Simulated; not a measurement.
**Single-point calculation, with input and output: TiB**

TiB (2 atoms in the cell), computed with DFT, PBE, plane waves, PAW, Ueff = 8 eV on Ti d, no spin polarisation.

The structure derives from an entry of the Crystallography Open Database. Figures and captions count atoms from 1; the log counts them from 0 in places.

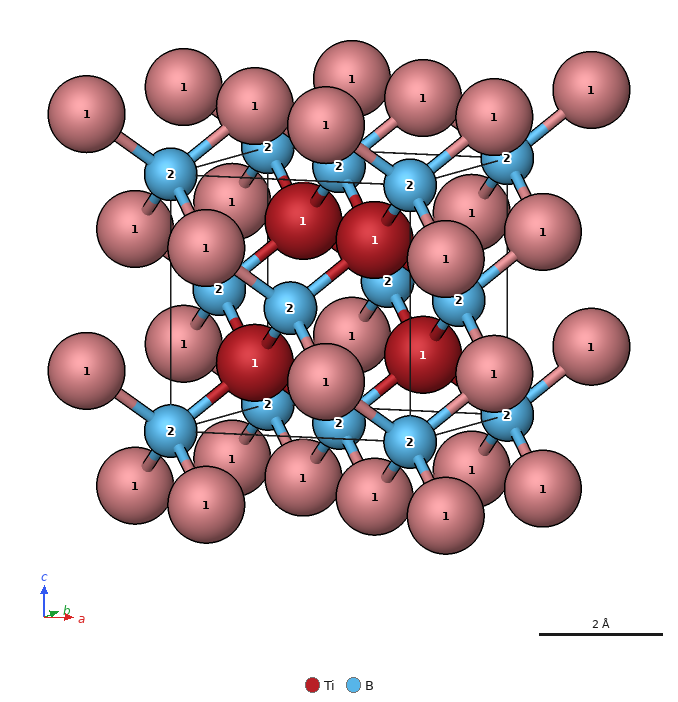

*The structure (ball-and-stick view of the cell 4 times as large as that of the calculation, set on its symmetry axes, seen slightly off an axis; neighbours outside the cell are drawn fainter; atoms are numbered from 1 in the order of the input). An atom can appear more than once, as a periodic image.*

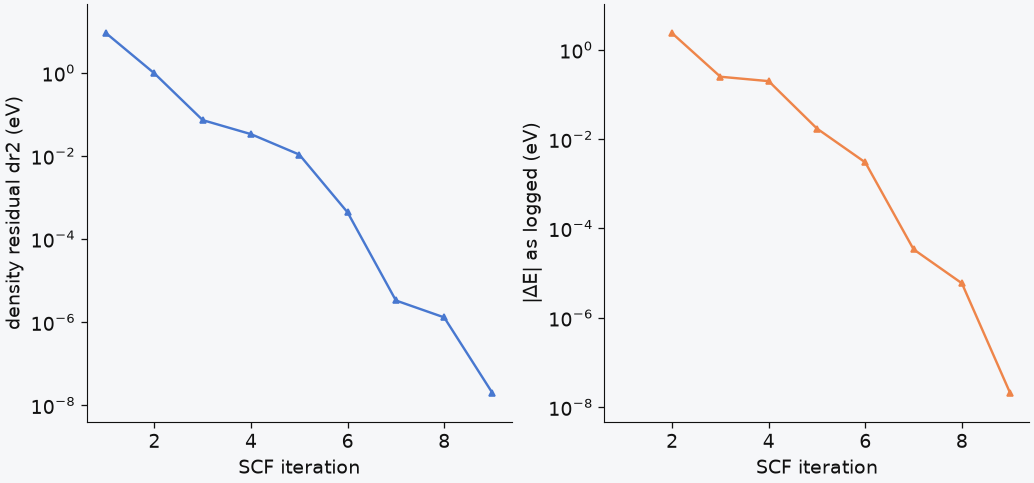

*Convergence of the self-consistent field: density residual dr2 and size of the energy change against the SCF iteration.*

The residual falls at every step.

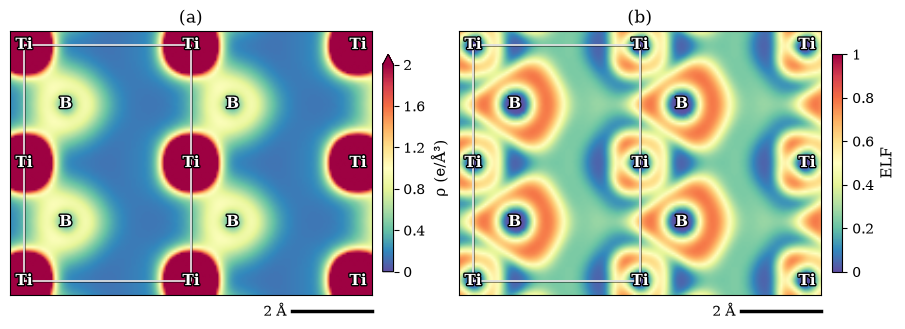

*(a) valence pseudo-density; (b) ELF on the (011) plane of the conventional cell.*

The section cuts through Ti and B sites. Ti–B (1.82 Å): the density is about 1 e/Å³ at the midpoint, with its minimum of 0.9 e/Å³ about 1.0 Å from Ti; the ELF peaks at about 0.65 in the valence shell of B, 0.6 Å from its nucleus, and drops to about 0.40 between the two atoms. Away from the nuclei the density in this plane falls to 0.14 e/Å³ at its lowest. The strong features right at Ti lie inside the PAW spheres (semicore, d or f shells) and say nothing about bonding. The fields are those of the smooth PAW valence density.

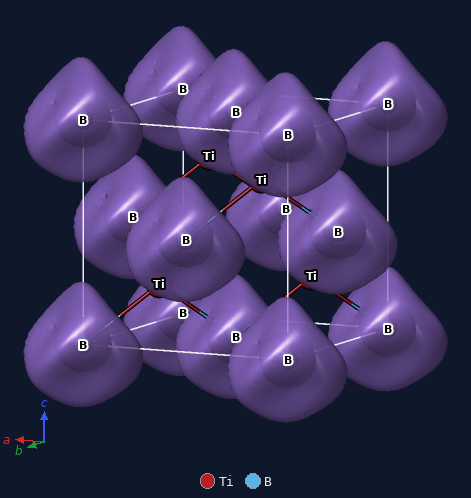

*Isosurface of the ELF at 0.55 (purple), seen at an oblique angle. Only the valence region is drawn (cores and ρ < 0.01 e/Å³ removed). Sticks mark near contacts. The outline is the cell set on symmetry axes.*

Along the contacts the grid gives the following. Ti–B (1.82 Å): the ELF peaks at about 0.65 in the valence shell of B, 0.6 Å from its nucleus, and drops to about 0.40 between the two atoms.

The input and output of the run follow.

Input
```yaml
crystal:
  lattice:
    - [0.0, 2.1010010345, 2.1010010345]
    - [2.1010010345, 0.0, 2.1010010345]
    - [2.1010010345, 2.1010010345, 0.0]
  atoms:
    - { symbol: Ti, position: [0.75, 0.75, 0.75] }
    - { symbol: B, position: [0.0, 0.0, 0.0] }
  symmetry: { detect: false }
basis:
  ecutwfc: 420
  ecutrho_ratio: 4
kpoints:
  mp_grid: { grid: [10, 10, 10] }
hamiltonian:
  xc: pbe
  hubbard: { sites: [{ species: Ti, l: d, u_eff: 8.0 }], double_counting: fll }
scf:
  occupations: { method: gaussian, width: 0.05 }
  eigensolver: { kind: davidson }
output:
  forces: true
  stress: true
  write_density: true
  write_potential: true
  elf: true
  volumetric_format: npy
```

Command:
```bash
dft run input.yaml --threads 4 --pin off --max-ram 8192MiB --backend cpu --events-out ev --progress --plain --runs-dir out
```

What the program printed
```
Ti: projections on atomic orbitals take those of the free atom [Ne] 3s2 3p6 3d2 4s2, of charge +0.00 (hamiltonian.pseudopotentials.projection_atoms); the dataset's partial waves leave at most 4.1e-7 of an orbital's norm unspanned inside its sphere
B: projections on atomic orbitals take those of the free atom [He] 2s2 2p1, of charge +0.00 (hamiltonian.pseudopotentials.projection_atoms); the dataset's partial waves leave at most 3.0e-9 of an orbital's norm unspanned inside its sphere
Engine: dft, aarch64-unknown-linux-gnu
Pseudopotentials: kind: paw
Pseudopotential: Ti, paw, valence charge 12, recommended cutoff 420 eV (normal), Ti.paw
Pseudopotential: B, paw, valence charge 3, recommended cutoff 420 eV (normal), B.paw
Functional definition: PBE
  parameter kappa = 0.804
  parameter beta = 0.06672455060314922
  exchange = pbe_x(kappa = kappa, mu = beta*pi^2/3)
  correlation = pbe_c(beta = beta)
davidson cushion auto → off  (block headroom 4 ≥ Hubbard manifold empty extent 4; pin scf.eigensolver.cushion to override)
Crystal: 2 atoms, lattice volume = 18.549 Å³
Basis set: ecut = 420 eV, 339 PW (Γ), exchange–correlation on 40×40×40 points (8 copies of the dense FFT grid, shifted against one another)
Bands: 12, of which v1, the nominal top of the filled ones, is band 8 counted from 1 (7 counted from 0)
Symmetry: 1 space group operations
k-points: 504 of 1000 (time reversal used)
Non-local potential: Ti, projectors of the file, l = 0: 3, l = 1: 2, l = 2: 3, l = 3: 1
Non-local potential: B, projectors of the file, l = 0: 2, l = 1: 2, l = 2: 1
PAW form: soft (Blöchl's): semilocal exchange-correlation on the pseudo side does not see the compensation charge
PAW one-centre angular grid: Ti, 590 points (default); XC on 64 Gauss nodes
PAW one-centre angular grid: B, 110 points (default); XC on 64 Gauss nodes
Initial density: superposition of atomic densities (chi_scale 0.1, normalization cell, long waves kept (reshape's long-wave potential 0.00 eV rms))
Initial wavefunctions: pseudopotential atomic-orbital guess
Functional: x = pbe(κ = 0.804, μ = 0.2195149727645171), c = pbe(β = 0.06672455060314922)
iter 1 solved again at ethr=5.90e-2 eV; its pass at ethr=1.00e-1 eV (dr2=8.85e0 eV) is discarded
SCF iter   1: F=—  HF=-2644.762125 eV  |F-HF|=—  |Δ(HF+E_count)|=         —  Δρ=2.03e-1  dr2=8.84e0  ethr=5.90e-2  ⟨swp⟩=2.0  Hψ=28870  notcnv=0
preconditioner: auto → none  [metal: Δε(μ)=0.033 eV  Ē_g=9.339 eV  σ=0.050 eV  W_gap=0.36  n_scr=8 (ndim 8)  ℏωp=22.8 eV  f_vac=0.000  D(μ)=1.90/eV (n_scr^D=26)  sad-step TF]
SCF iter   2: F=—  HF=-2642.437739 eV  |F-HF|=—  |Δ(HF+E_count)|=    2.32e0  Δρ=7.01e-2  dr2=9.54e-1  ethr=5.89e-2  ⟨swp⟩=3.1  Hψ=13554  notcnv=0
iter 3 solved again at ethr=4.73e-4 eV; its pass at ethr=6.36e-3 eV (dr2=7.10e-2 eV) is discarded
SCF iter   3: F=—  HF=-2642.684189 eV  |F-HF|=—  |Δ(HF+E_count)|=   2.46e-1  Δρ=2.34e-2  dr2=7.16e-2  ethr=4.73e-4  ⟨swp⟩=2.4  Hψ=28750  notcnv=0  defer=11
SCF iter   4: F=—  HF=-2642.880268 eV  |F-HF|=—  |Δ(HF+E_count)|=   1.96e-1  Δρ=1.52e-2  dr2=3.29e-2  ethr=4.73e-4  ⟨swp⟩=4.1  Hψ=16546  notcnv=0  defer=3
SCF iter   5: F=—  HF=-2642.897232 eV  |F-HF|=—  |Δ(HF+E_count)|=   1.70e-2  Δρ=7.42e-3  dr2=1.06e-2  ethr=2.20e-4  ⟨swp⟩=4.1  Hψ=20971  notcnv=0  defer=1
SCF iter   6: F=—  HF=-2642.894265 eV  |F-HF|=—  |Δ(HF+E_count)|=   2.97e-3  Δρ=1.51e-3  dr2=4.31e-4  ethr=7.06e-5  ⟨swp⟩=3.1  Hψ=15014  notcnv=0
SCF iter   7: F=—  HF=-2642.894231 eV  |F-HF|=—  |Δ(HF+E_count)|=   3.36e-5  Δρ=1.61e-4  dr2=3.27e-6  ethr=2.87e-6  ⟨swp⟩=3.7  Hψ=11822  notcnv=0
SCF iter   8: F=—  HF=-2642.894237 eV  |F-HF|=—  |Δ(HF+E_count)|=   5.84e-6  Δρ=8.21e-5  dr2=1.28e-6  ethr=2.18e-8  ⟨swp⟩=3.3  Hψ=12024  notcnv=0
SCF iter   9: F=-2642.894237 eV  HF=-2642.894237 eV  |F-HF|=7.77e-9  |Δ(HF+E_count)|=   2.03e-8  Δρ=1.07e-5  dr2=1.93e-8  ethr=8.52e-9  ⟨swp⟩=3.5  Hψ=11449  notcnv=0
the search or the solves at the SCF's close seem to have found levels that the self-consistency loop had missed (the run counts 1). By its estimate they hold under 1e-12 electrons; where the run keeps them, the occupations were computed again with them
SCF 1 converged in 9 iterations: F = -2642.894237 eV  dr2 = 1.93e-8
  Residual-converged pass: ⟨swp⟩=6.1  Hψ=22975  notcnv=0  max |occ|·‖R‖ = 9.9e-9 eV (tolerance 1.0e-8 eV)  dr2=1.76e-8  dr2_onsite=8.30e-9  max |Δocc| = 1.3e-8
  greatest PAW one-centre occupation: 0.999 electrons in one spin orbital (limit 2), on the Ti atom at site 0 (counted from 0), in its partial waves of l = 0
SCF converged after 9 iterations
Free energy (F): -2642.894237 eV
Harris-Foulkes:  -2642.894237 eV  (|F-HF|=7.77e-9)
Internal energy: -2642.893845 eV  (E = F + TS)
E sigma→0 (E₀):  -2642.894041 eV
Entropy (-TS):   -0.000392 eV (-0.196 meV/atom)
Fermi energy:    15.844480 eV
--- Per-component energies (eV) ---
  E_band       = -86.872949
  E_kinetic    = 344.140881
  E_local      = -795.389877  (includes V_loc(G=0)·N_el)
  E_nonlocal   = 25.507683
  E_hartree    = 341.411735
  E_xc         = -135.637696
  E_vxc        = -168.059136  (∫ρ·V_xc dr)
  E_hubbard    = 7.766245  (on-site DFT+U / exact-exchange correction)
  E_vhub       = 2.925831  (the Hubbard potential's part of the band-sum identity)
  E_paw        = -1129.819438  (= ΣΔE_a)
  E_vpaw       = -178.816987  (= ΣTr[D̂ρ^β])
  E_aug_tail   = 0.000110  (compensation charges beyond the density's cutoff)
  E_ewald      = -1300.873488
  E_smearing   = -0.000392  (= −TS)
  E_closure    = 0.000000  (closes the sum)
  Σ components = -2642.894237   (vs F -2642.894237, Δ=0.00e0)
--- Forces (eV/Å), atoms counted from 1 ---
  atom   1  Ti    -0.00000063     0.00000056     0.00000018
  atom   2  B     -0.00000335    -0.00000122    -0.00000206
  max |Σ_I F_I| component: 3.98e-6 eV/Å
--- Stress (GPa, compression-positive) ---
      137.006860      -0.000016      -0.000001
       -0.000016     137.006827      -0.000039
       -0.000001      -0.000039     137.006921
  P = ⅓ Tr σ = 137.0069 GPa (1370.069 kbar)
--- Band table (eV; the first three rows and the last of 504) ---
  k-point 0: bands = ["-39.8499", "-15.9627", "-15.9627", "-15.9627", "6.4405", "13.6671", "13.6671", "13.6671", "21.2705", "21.2705", "27.6715", "28.2259"]
  k-point 1: bands = ["-39.8389", "-16.0384", "-15.9736", "-15.9736", "6.7187", "13.5509", "13.7977", "13.7977", "21.1101", "21.1101", "27.4837", "28.2076"]
  k-point 2: bands = ["-39.8093", "-16.2335", "-16.0020", "-16.0020", "7.4927", "13.2735", "14.1306", "14.1306", "20.8389", "20.8389", "25.9718", "28.2182"]
  k-point 503: bands = ["-39.7291", "-16.7238", "-16.0757", "-16.0757", "9.9742", "12.8618", "14.8400", "14.8400", "21.3893", "21.4651", "21.4651", "25.7419"]
Occupation matrices written to [file]
```

File v_z.tsv
```
# z_ang	v_es[eV]	v_tot[eV]
# format = dft-planar-average/11
# xc	pbe
# density_cutoff_ev	1680
# datasets	Ti=:simpson_from_first_knot:soft	B=:simpson_from_first_knot:soft
# lattice	0.000000000	2.101001034	2.101001034
# lattice	2.101001034	0.000000000	2.101001034
# lattice	2.101001034	2.101001034	0.000000000
# sites	2
# site	22	3.151501552	3.151501552	3.151501552
# site	5	0.000000000	0.000000000	0.000000000
0.000000	8.040870e-1	-1.261154e1
0.148563	3.300146e0	-9.459358e0
0.297126	6.377380e0	-5.750177e0
0.445690	9.497379e0	-2.112155e0
0.594253	1.214719e1	9.252893e-1
0.742816	1.402102e1	3.127608e0
0.891379	1.489939e1	4.319843e0
1.039942	1.474562e1	4.421732e0
1.188506	1.365433e1	3.471032e0
1.337069	1.188357e1	1.599520e0
1.485632	9.801665e0	-9.745374e-1
1.634195	7.758647e0	-3.861009e0
1.782758	5.968206e0	-6.623154e0
1.931322	4.515488e0	-8.960629e0
2.079885	3.286479e0	-1.086867e1
2.228448	1.998025e0	-1.257315e1
2.377011	5.861908e-1	-1.413506e1
2.525575	-6.366976e-1	-1.528428e1
2.674138	-1.197828e0	-1.559077e1
2.822701	-7.488328e-1	-1.472875e1
```

Results in brief

| quantity | value |
| --- | --- |
| outcome | converged |
| space group (tolerance 0.01 Å) | F-43m (216) |
| electrons treated | 15 |
| free energy | −2642.8942 eV |
| Fermi energy | 15.844 eV |
| pressure | 137.01 GPa |
| largest force (length of the vector) | under 0.001 eV/Å |
| hardware | 4 threads of Arm Neoverse V1, 24 GiB of memory available, shared host |
| wall time | 7.4 s (CPU time 29 s) |
| peak memory | 0.44 GiB |

Notes

Settings chosen away from the usual ones: crystal.symmetry = {"detect": false}, scf.eigensolver.kind = "davidson", hamiltonian.hubbard = {"sites": [{"species": "Ti", "l": "d", "u_eff": 8.0}], "double_counting": "fll"}. The cell is under a pressure of 137 GPa at this level, so it is not at its equilibrium volume.
